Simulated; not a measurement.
**Run report: C3H9Ga, single-point calculation**

- system: C3H9Ga
- method: RKS PBE-D4/def2-TZVPP

The geometry comes from this level: PBE0-D4/def2-TZVP.

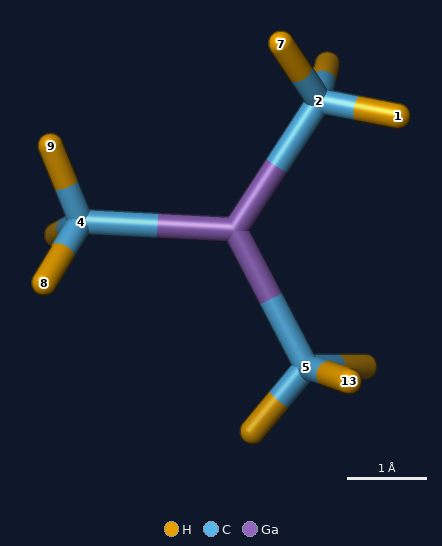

The structure (stick view, seen on its broad side; atoms are numbered from 1 in the order of the input). Sticks mark near contacts.

**Input**
```yaml
crystal:
  periodic: [false, false, false]
  atoms:
    - {symbol: H, position_ang: [0.321546, -1.801581, 1.890867]}
    - {symbol: C, position_ang: [-0.389436, -1.718243, 1.066888]}
    - {symbol: Ga, position_ang: [-0.718826, 0.157563, 0.540457]}
    - {symbol: C, position_ang: [-1.496748, 0.574338, -1.226931]}
    - {symbol: C, position_ang: [-0.308027, 1.612197, 1.813050]}
    - {symbol: H, position_ang: [-1.330862, -2.170802, 1.396815]}
    - {symbol: H, position_ang: [-0.028070, -2.314551, 0.225863]}
    - {symbol: H, position_ang: [-1.001707, 1.435623, -1.682674]}
    - {symbol: H, position_ang: [-1.446408, -0.267738, -1.919109]}
    - {symbol: H, position_ang: [-2.551030, 0.844755, -1.105035]}
    - {symbol: H, position_ang: [-0.598458, 2.596038, 1.441442]}
    - {symbol: H, position_ang: [-0.813371, 1.438356, 2.767538]}
    - {symbol: H, position_ang: [0.765228, 1.629798, 2.026666]}
basis:
  gaussian: {orbitals: def2-TZVPP}
hamiltonian: {xc: pbe, dispersion: d4}
```

Command:
```bash
dft run in.yaml --threads 4 --pin off --events-out ev --progress --plain --max-ram 66560MiB --backend cpu
```

**Output**
```
Functional definition: PBE
  name "PBE"
  cite "Perdew, Burke & Ernzerhof, Phys. Rev. Lett. 77, 3865 (1996) doi:10.1103/PhysRevLett.77.3865"
  parent pbe
  parameter kappa = 0.804
  parameter beta = 0.06672455060314922
  exchange = pbe_x(kappa = kappa, mu = beta*pi^2/3)
  correlation = pbe_c(beta = beta)
1439 factors; their error is unknown
mean field evaluation 1: about -55597.9993 eV, gradient 1.1e2 eV
mean field evaluation 2: about -55563.0003 eV, gradient 1.6e2 eV
mean field evaluation 4: about -55624.4984 eV, gradient 1.3e1 eV
mean field evaluation 8: about -55624.7200 eV, gradient 5.2e-2 eV
mean field evaluation 16: about -55624.6870 eV, gradient 1.0e-4 eV
mean field -55624.68695712 eV, -2044.1695419071 hartree, gradient 1.8e-5 eV, S^2 0.000000; 0 other end points of the search recorded, 0 dependent functions left out
reference -55624.68700630 eV, -2044.1695437146 hartree; 29, 29 occupied and 238, 238 virtual orbitals, 1439 factors
Total energy: -55624.91004364 eV, -2044.1777401857 hartree
```

**Key numbers**

| quantity | value |
| --- | --- |
| outcome | converged |
| total energy | −55624.9100 eV |
| mean-field energy | −55624.6870 eV |
| dispersion energy | −0.2230 eV |
| SCF solution under orbital rotations | stable |
| hardware | 4 CPU threads, shared host |
| wall time | 1.8 s (CPU time 6 s) |
| peak memory | 0.9 GiB |

Hardware used: 4 threads of AMD EPYC 7R13. The machine was shared with other jobs. The program was a development build.
